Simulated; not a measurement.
## NaMoO$_{2}$: single-point calculation

System: NaMoO$_{2}$ (R-3m, 4 atoms in the cell).
Method: DFT PBE, scalar-relativistic, plane waves, PAW, spin-polarised.

The structure derives from a Materials Project entry. Figures and captions count atoms from 1; the log counts them from 0 in places.

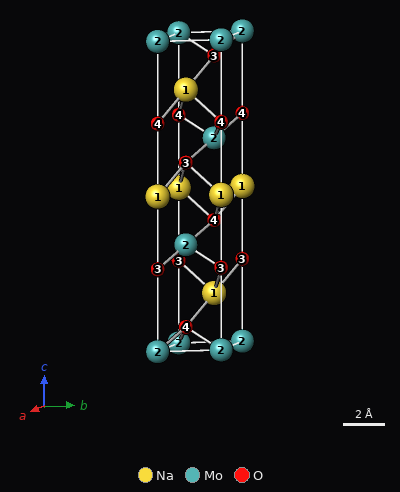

The structure (ball-and-stick view of the cell 3 times as large as that of the calculation, set on its symmetry axes, seen slightly off an axis; atoms are numbered from 1 in the order of the input). Near neighbours in the crystal (not all of them lie inside the picture): Na has 6 O at 2.42 Å; Mo has 6 O at 2.15 Å; O has 3 Mo at 2.15 Å and 3 Na at 2.42 Å.

Input file
```yaml
crystal:
  lattice:
    - [1.616775398, 0.9334457113, 5.2193168099]
    - [-1.616775398, 0.9334457113, 5.2193168099]
    - [0.0, -1.8668914225, 5.2193168099]
  atoms:
    - { symbol: Na, position: [0.5, 0.5, 0.5] }
    - { symbol: Mo, position: [0.0, 0.0, 0.0], spin: 1.0 }
    - { symbol: O, position: [0.26510395, 0.26510395, 0.26510395] }
    - { symbol: O, position: [0.73489605, 0.73489605, 0.73489605] }
basis:
  ecutwfc: 420
kpoints:
  mp_grid: { grid: [12, 12, 12] }
hamiltonian:
  xc: pbe
scf:
  occupations: { method: gaussian, width: 0.01 }
  lower_state_search: "off"
output:
  forces: true
  stress: true
  eigenvalues: true
  populations: true
magnetization:
  spin_polarized: true
```

Launch command:
```bash
dft run input.yaml --threads 1 --pin off --max-ram 2560MiB --backend cpu --events-out ev --progress --plain --runs-dir out
```

What the program printed
```
basis.fft_grid_basis auto: the FFT boxes are laid along the combinations [[1, 0, -1], [0, 1, -1], [0, 0, 1]] of the cell's own vectors, 3.234, 3.234 and 5.543 Å long. The dense box has 24×24×40 points. Along the cell's own vectors, as sized, it would have 40×40×40, 2.78 times as many. Of the 12 symmetry operations that the crystal satisfies within crystal.symmetry.tolerance (time reversal apart; of a slab, those that keep its plane) the dense box along the cell's own vectors carries 12, and the one as laid loses 8 of those. basis.fft_grid_basis: typed keeps the cell's own vectors: state it where this run's energies or levels are differenced outside the engine with another run's, or held beside a run that keeps those vectors.
Engine: dft, aarch64-unknown-linux-gnu
Pseudopotentials: kind: paw
Pseudopotential: Na, paw, valence charge 9, recommended cutoff 420 eV (normal), Na.paw
Pseudopotential: Mo, paw, valence charge 14, recommended cutoff 420 eV (normal), Mo.paw
Pseudopotential: O, paw, valence charge 6, recommended cutoff 420 eV (normal), O.paw
Functional definition: PBE
  parameter kappa = 0.804
  parameter beta = 0.06672455060314922
  exchange = pbe_x(kappa = kappa, mu = beta*pi^2/3)
  correlation = pbe_c(beta = beta)
Crystal: 4 atoms, lattice volume = 47.261 Å³
Basis set: ecut = 420 eV, 923 PW (Γ), FFT grids on a1−a3, a2−a3, a3, exchange–correlation on 48×48×80 points (8 copies of the dense FFT grid, shifted against one another)
Bands: 22, of which v1, the nominal top of the filled ones, is band 18 counted from 1 (17 counted from 0)
Symmetry: 12 space group operations
Space group: R-3m (ITA 166), of the structure as read, at distance tolerance 3.6e-5 Å
Magnetic group: BNS 166.97 (UNI 1327), of the structure as read, at distance tolerance 3.6e-5 Å
k-points: 189 of 1728
Non-local potential: Na, projectors of the file, l = 0: 3, l = 1: 2, l = 2: 1
Non-local potential: Mo, projectors of the file, l = 0: 3, l = 1: 2, l = 2: 2, l = 3: 1
Non-local potential: O, projectors of the file, l = 0: 2, l = 1: 2, l = 2: 1
PAW form: soft (Blöchl's): semilocal exchange-correlation on the pseudo side does not see the compensation charge
PAW one-centre angular grid: Na, 110 points (default); XC on 64 Gauss nodes
PAW one-centre angular grid: Mo, 590 points (default); XC on 64 Gauss nodes
PAW one-centre angular grid: O, 110 points (default); XC on 64 Gauss nodes
Initial density: superposition of atomic densities (chi_scale 0.1, normalization cell, long waves kept (reshape's long-wave potential 0.17 eV rms))
Starting moments: Σ|m| = 1 μB on 1 of 4 sites
Initial wavefunctions: pseudopotential atomic-orbital guess
Functional: x = pbe(κ = 0.804, μ = 0.2195149727645171), c = pbe(β = 0.06672455060314922)
SCF iter   1: F=—  HF=-7581.130688 eV  |F-HF|=—  |Δ(HF+E_count)|=         —  Δρ=7.49e-2 (↑7.49e-2 ↓5.28e-2)  dr2=1.42e1  dr2_m=2.06e-1  M=0.506 μB ∫|m|=0.510 μB  β_m=0.30  ethr=3.10e-3  ⟨swp⟩=5.7  Hψ=32479  notcnv=0
preconditioner: auto → Kerker (q_TF=auto, 2.595 Å⁻¹)  [metal: Δε(μ)=0.004 eV  Ē_g=11.295 eV  σ=0.010 eV  W_gap=0.24  n_scr=16 (ndim 8)  ℏωp=23.5 eV  f_vac=0.000  D(μ)=2.43/eV (n_scr^D=28)]
spin=Collinear: Kerker preconditioning applied to the charge; magnetization (m = ρ↑ − ρ↓) channel mixes plain (no charge-response kernel on spin).
SCF iter   2: F=—  HF=-7579.352935 eV  |F-HF|=—  |Δ(HF+E_count)|=    1.78e0  Δρ=4.58e-2 (↑4.58e-2 ↓3.43e-2)  dr2=5.44e0  dr2_m=9.96e-2  M=0.503 μB ∫|m|=0.506 μB  β_m=0.30  ethr=3.10e-3  ⟨swp⟩=2.8  Hψ=18813  notcnv=0  defer=198
SCF iter   3: F=—  HF=-7578.260916 eV  |F-HF|=—  |Δ(HF+E_count)|=    1.09e0  Δρ=2.17e-2 (↑2.09e-2 ↓2.17e-2)  dr2=1.12e0  dr2_m=5.70e-2  M=0.440 μB ∫|m|=0.444 μB  β_m=0.30  ethr=3.10e-3  ⟨swp⟩=2.2  Hψ=17543  notcnv=0  defer=193
SCF iter   4: F=—  HF=-7577.958714 eV  |F-HF|=—  |Δ(HF+E_count)|=   3.02e-1  Δρ=1.36e-2 (↑1.16e-2 ↓1.36e-2)  dr2=2.24e-1  dr2_m=2.77e-2  M=0.456 μB ∫|m|=0.459 μB  β_m=0.30  ethr=3.10e-3  ⟨swp⟩=2.3  Hψ=12776  notcnv=0  defer=183
SCF iter   5: F=—  HF=-7577.897789 eV  |F-HF|=—  |Δ(HF+E_count)|=   6.09e-2  Δρ=8.30e-3 (↑7.95e-3 ↓8.30e-3)  dr2=8.00e-2  dr2_m=1.66e-2  M=0.442 μB ∫|m|=0.444 μB  β_m=0.30  ethr=6.39e-4  ⟨swp⟩=2.8  Hψ=14319  notcnv=0  defer=181
SCF iter   6: F=—  HF=-7577.873526 eV  |F-HF|=—  |Δ(HF+E_count)|=   2.43e-2  Δρ=5.84e-3 (↑5.84e-3 ↓5.65e-3)  dr2=1.07e-2  dr2_m=9.62e-3  M=0.436 μB ∫|m|=0.438 μB  β_m=0.30  ethr=2.29e-4  ⟨swp⟩=2.2  Hψ=12703  notcnv=0  defer=181
SCF iter   7: F=—  HF=-7577.877165 eV  |F-HF|=—  |Δ(HF+E_count)|=   3.64e-3  Δρ=4.04e-3 (↑4.04e-3 ↓3.58e-3)  dr2=1.79e-3  dr2_m=5.58e-3  M=0.432 μB ∫|m|=0.434 μB  β_m=0.30  ethr=3.04e-5  ⟨swp⟩=2.0  Hψ=15968  notcnv=0  defer=181
Mixer restart at iter 7: flushing history
spin-set hold released at iteration 7 (site moments contracting): the magnetisation degrees of freedom join the quasi-Newton model from the next iteration; the mixer history was flushed
SCF iter   8: F=—  HF=-7577.878822 eV  |F-HF|=—  |Δ(HF+E_count)|=   1.66e-3  Δρ=3.01e-3 (↑3.01e-3 ↓2.80e-3)  dr2=1.02e-3  dr2_m=3.26e-3  M=0.431 μB ∫|m|=0.433 μB  β_m=0.65  ethr=5.10e-6  ⟨swp⟩=2.0  Hψ=9369  notcnv=0  defer=178
SCF iter   9: F=—  HF=-7577.882170 eV  |F-HF|=—  |Δ(HF+E_count)|=   3.35e-3  Δρ=7.99e-4 (↑7.99e-4 ↓6.00e-4)  dr2=1.09e-4  dr2_m=1.90e-4  M=0.426 μB ∫|m|=0.439 μB  β_m=0.82  ethr=2.91e-6  ⟨swp⟩=2.2  Hψ=16395  notcnv=0  defer=178
SCF iter  10: F=—  HF=-7577.882570 eV  |F-HF|=—  |Δ(HF+E_count)|=   4.00e-4  Δρ=5.31e-4 (↑5.31e-4 ↓4.94e-4)  dr2=1.03e-4  dr2_m=9.09e-5  M=0.429 μB ∫|m|=0.449 μB  β_m=0.91  ethr=3.10e-7  ⟨swp⟩=2.0  Hψ=16614  notcnv=0  defer=176
SCF iter  11: F=—  HF=-7577.882812 eV  |F-HF|=—  |Δ(HF+E_count)|=   2.43e-4  Δρ=2.33e-4 (↑2.16e-4 ↓2.33e-4)  dr2=2.59e-5  dr2_m=1.50e-5  M=0.431 μB ∫|m|=0.461 μB  β_m=0.93  ethr=2.93e-7  ⟨swp⟩=2.0  Hψ=16358  notcnv=0  defer=174
SCF iter  12: F=—  HF=-7577.882906 eV  |F-HF|=—  |Δ(HF+E_count)|=   9.36e-5  Δρ=1.12e-4 (↑1.12e-4 ↓8.50e-5)  dr2=1.27e-6  dr2_m=3.72e-6  M=0.435 μB ∫|m|=0.469 μB  β_m=0.96  ethr=7.39e-8  ⟨swp⟩=2.1  Hψ=15083  notcnv=0  defer=167
SCF iter  13: F=—  HF=-7577.882917 eV  |F-HF|=—  |Δ(HF+E_count)|=   1.08e-5  Δρ=6.81e-5 (↑6.81e-5 ↓5.25e-5)  dr2=1.02e-6  dr2_m=1.44e-6  M=0.438 μB ∫|m|=0.475 μB  β_m=0.98  ethr=3.62e-9  ⟨swp⟩=2.6  Hψ=16403  notcnv=0  defer=167
SCF iter  14: F=—  HF=-7577.882921 eV  |F-HF|=—  |Δ(HF+E_count)|=   3.98e-6  Δρ=5.20e-5 (↑5.20e-5 ↓4.23e-5)  dr2=7.69e-7  dr2_m=9.09e-7  M=0.441 μB ∫|m|=0.478 μB  β_m=0.99  ethr=2.92e-9  ⟨swp⟩=2.0  Hψ=14791  notcnv=0  defer=167
SCF iter  15: F=—  HF=-7577.882925 eV  |F-HF|=—  |Δ(HF+E_count)|=   4.67e-6  Δρ=1.04e-5 (↑1.04e-5 ↓9.59e-6)  dr2=2.23e-7  dr2_m=9.50e-9  M=0.450 μB ∫|m|=0.489 μB  β_m=1.00  ethr=2.20e-9  ⟨swp⟩=3.0  Hψ=17780  notcnv=0  defer=167
iter 16 did not close the SCF: its close was put off for a magnetic moment that had not settled (scf_convergence_deferred on its scf_iter line)
SCF iter  16: F=-7577.882925 eV  HF=-7577.882925 eV  |F-HF|=2.37e-8  |Δ(HF+E_count)|=   1.18e-9  Δρ=5.55e-6 (↑5.55e-6 ↓3.32e-6)  dr2=5.00e-8  dr2_m=2.50e-9  M=0.450 μB ∫|m|=0.489 μB  β_m=1.00  ethr=2.86e-10  ⟨swp⟩=7.1  Hψ=36114  notcnv=0
iter 17 did not close the SCF: its close was put off for a magnetic moment that had not settled (scf_convergence_deferred on its scf_iter line)
SCF iter  17: F=-7577.882925 eV  HF=-7577.882925 eV  |F-HF|=3.63e-9  |Δ(HF+E_count)|=   1.18e-8  Δρ=3.10e-6 (↑3.10e-6 ↓2.89e-6)  dr2=8.57e-9  dr2_m=3.22e-9  M=0.450 μB ∫|m|=0.489 μB  β_m=0.99  ethr=1.43e-10  ⟨swp⟩=2.0  Hψ=26370  notcnv=0
SCF iter  18: F=-7577.882925 eV  HF=-7577.882925 eV  |F-HF|=9.82e-11  |Δ(HF+E_count)|=   1.44e-8  Δρ=5.90e-7 (↑5.87e-7 ↓5.90e-7)  dr2=1.79e-10  dr2_m=1.24e-10  M=0.451 μB ∫|m|=0.490 μB  ethr=2.45e-11  ⟨swp⟩=2.0  Hψ=26402  notcnv=0
SCF 1 converged in 18 iterations: F = -7577.882925 eV  dr2 = 1.79e-10
  greatest PAW one-centre occupation: 0.999 electrons in one spin orbital (limit 2), on the Na atom at site 0 (counted from 0), in its partial waves of l = 0
```

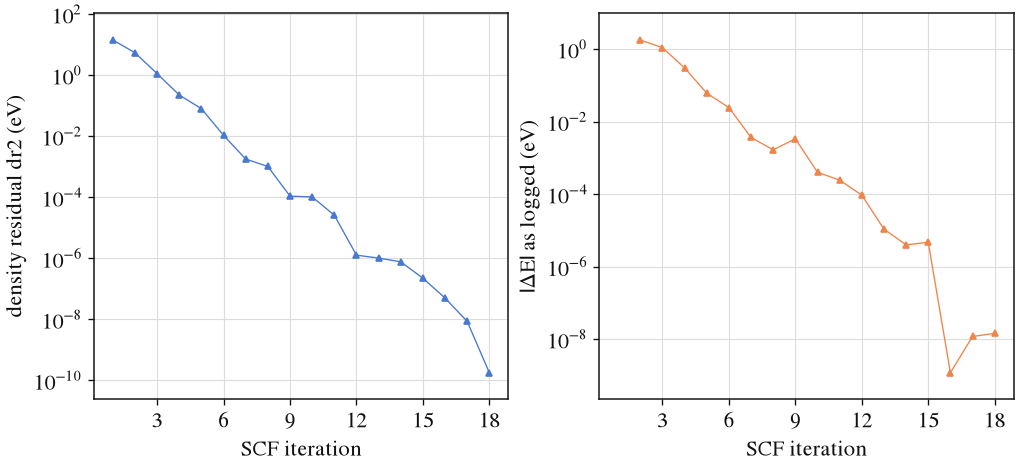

Convergence of the self-consistent field: density residual dr2 and size of the energy change against the SCF iteration. The residual falls at every step.

```
SCF converged after 18 iterations
Magnetization: 0.4507 μB (17.7254 up, 17.2746 down)
Absolute magnetization: 0.4920 μB (∫|ρ↑−ρ↓|, with the PAW one-centre terms)
Spin contamination: 0.0182 ħ² per cell (⟨S²⟩ above its minimum at these occupations)
Per-site moments (μB) at R_I (Å): [(-2.514984386803377e-5, 0.9986393904351114), (0.25549769706640224, 0.8872699039635176), (0.032186861628113766, 0.8872699039635176), (0.03218686162811378, 0.8872699039635178)]
Free energy (F): -7577.882925 eV
Harris-Foulkes:  -7577.882925 eV  (|F-HF|=9.82e-11)
Internal energy: -7577.882688 eV  (E = F + TS)
E sigma→0 (E₀):  -7577.882807 eV
Entropy (-TS):   -0.000237 eV (-0.059 meV/atom)
Fermi energy:    12.299251 eV
--- Per-component energies (eV) ---
  E_band       = -314.605465
  E_kinetic    = 910.172798
  E_local      = -2778.943834  (includes V_loc(G=0)·N_el)
  E_nonlocal   = 355.098495
  E_hartree    = 959.631753
  E_xc         = -369.000831
  E_vxc        = -466.038820  (∫ρ·V_xc dr)
  E_paw        = -3780.045635  (= ΣΔE_a)
  E_vpaw       = -254.162272  (= ΣTr[D̂ρ^β])
  E_aug_tail   = 0.004810  (compensation charges beyond the density's cutoff)
  E_ewald      = -2874.800245
  E_smearing   = -0.000237  (= −TS)
  E_closure    = -0.000000  (closes the sum)
  Σ components = -7577.882925   (vs F -7577.882925, Δ=0.00e0)
--- Forces (eV/Å), atoms counted from 1 ---
  atom   1  Na     0.00000000    -0.00000000     0.00000000
  atom   2  Mo     0.00000000     0.00000000    -0.00000000
  atom   3  O     -0.00000000    -0.00000000    -0.72898375
  atom   4  O      0.00000000     0.00000000     0.72898375
  max |Σ_I F_I| component: 4.63e-18 eV/Å
--- Stress (GPa, compression-positive) ---
      -13.302996       0.000000       0.000000
        0.000000     -13.302996       0.000000
        0.000000       0.000000       8.192674
  P = ⅓ Tr σ = -6.1378 GPa (-61.378 kbar)
--- Band table (eV; the first three rows and the last of 378) ---
  k-point 0 ↑: bands = ["-49.9801", "-40.2234", "-24.0497", "-24.0497", "-23.9022", "-12.2034", "-12.0978", "-12.0978", "-8.1925", "-6.9128", "4.5971", "5.2742", "5.2742", "8.0857", "8.1084", "8.1084", "11.1720", "11.1720", "12.6371", "13.6783", "15.4023", "15.4023"]
  k-point 1 ↑: bands = ["-49.9779", "-40.2228", "-24.0758", "-24.0551", "-23.8967", "-12.2003", "-12.1086", "-12.0997", "-8.1249", "-6.9534", "4.7021", "5.2708", "5.3372", "7.7655", "7.9852", "8.1215", "11.2301", "11.3249", "12.6919", "13.9005", "15.1824", "15.3884"]
  k-point 2 ↑: bands = ["-49.9719", "-40.2210", "-24.1463", "-24.0695", "-23.8814", "-12.1915", "-12.1374", "-12.1049", "-7.9447", "-7.0572", "4.9454", "5.3312", "5.5037", "7.0138", "7.7159", "8.1748", "11.3080", "11.6754", "12.7269", "14.2349", "15.2024", "15.3681"]
  k-point 188 ↓: bands = ["-49.7366", "-40.2236", "-23.7587", "-23.7206", "-23.7206", "-12.2243", "-12.0978", "-12.0978", "-7.9599", "-7.0406", "5.3839", "5.4124", "5.4124", "6.9437", "8.0902", "8.0902", "11.6451", "11.6451", "12.5243", "15.5933", "15.5933", "15.6895"]
--- Löwdin populations: 4 sites ---
  site symbol       q [e]    m [muB]
     0     Na      8.2542     0.0025
     1     Mo     13.0686     0.3757
     2      O      6.7731     0.0348
     3      O      6.7731     0.0348
  spilling = 0.003738 (of n_electrons = 35.000000)
```

File populations.tsv
```
# site	symbol	l	j	q_up	q_dn
# orbitals = lowdin
# n_electrons = 35.000000
# spilling = 0.003738
0	Na	0_2S	-	0.989903	0.989777
0	Na	0_3S	-	0.140983	0.138628
0	Na	1_2P	-	2.997477	2.997465
1	Mo	0_4S	-	0.980880	0.980751
1	Mo	0_5S	-	0.213054	0.212974
1	Mo	1_4P	-	2.994348	2.994243
1	Mo	2_4D	-	2.533888	2.158511
2	O	0_2S	-	0.883845	0.883605
2	O	1_2P	-	2.520131	2.485565
3	O	0_2S	-	0.883845	0.883605
3	O	1_2P	-	2.520131	2.485565
```

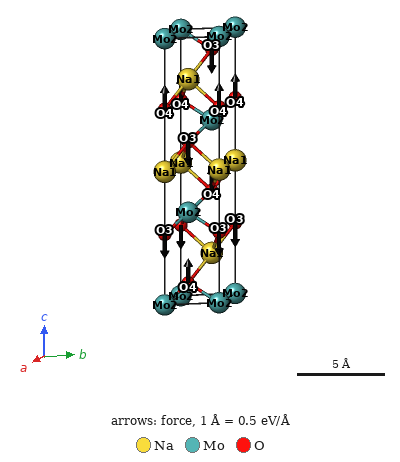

Forces on the atoms as black arrows (ball-and-stick view of the cell 3 times as large as that of the calculation, set on its symmetry axes, seen slightly off an axis; atoms are numbered from 1 in the order of the input). The largest act on O3, O4 (0.73 eV/Å). The geometry is not a stationary point of this energy.

Key numbers

```tsv
quantity	value
outcome	converged
space group (tolerance 0.01 Å)	R-3m (166)
electrons treated	35
free energy	−7577.8829 eV
Fermi energy	12.299 eV
gap on the k-point mesh	none (metallic)
net moment of the cell	0.45 μB
integrated absolute moment	0.49 μB
pressure	−6.14 GPa
largest force (length of the vector)	0.729 eV/Å
hardware	1 thread of Arm Neoverse V1, 24 GiB of memory available, shared host
wall time	42 s
peak memory	0.52 GiB
```
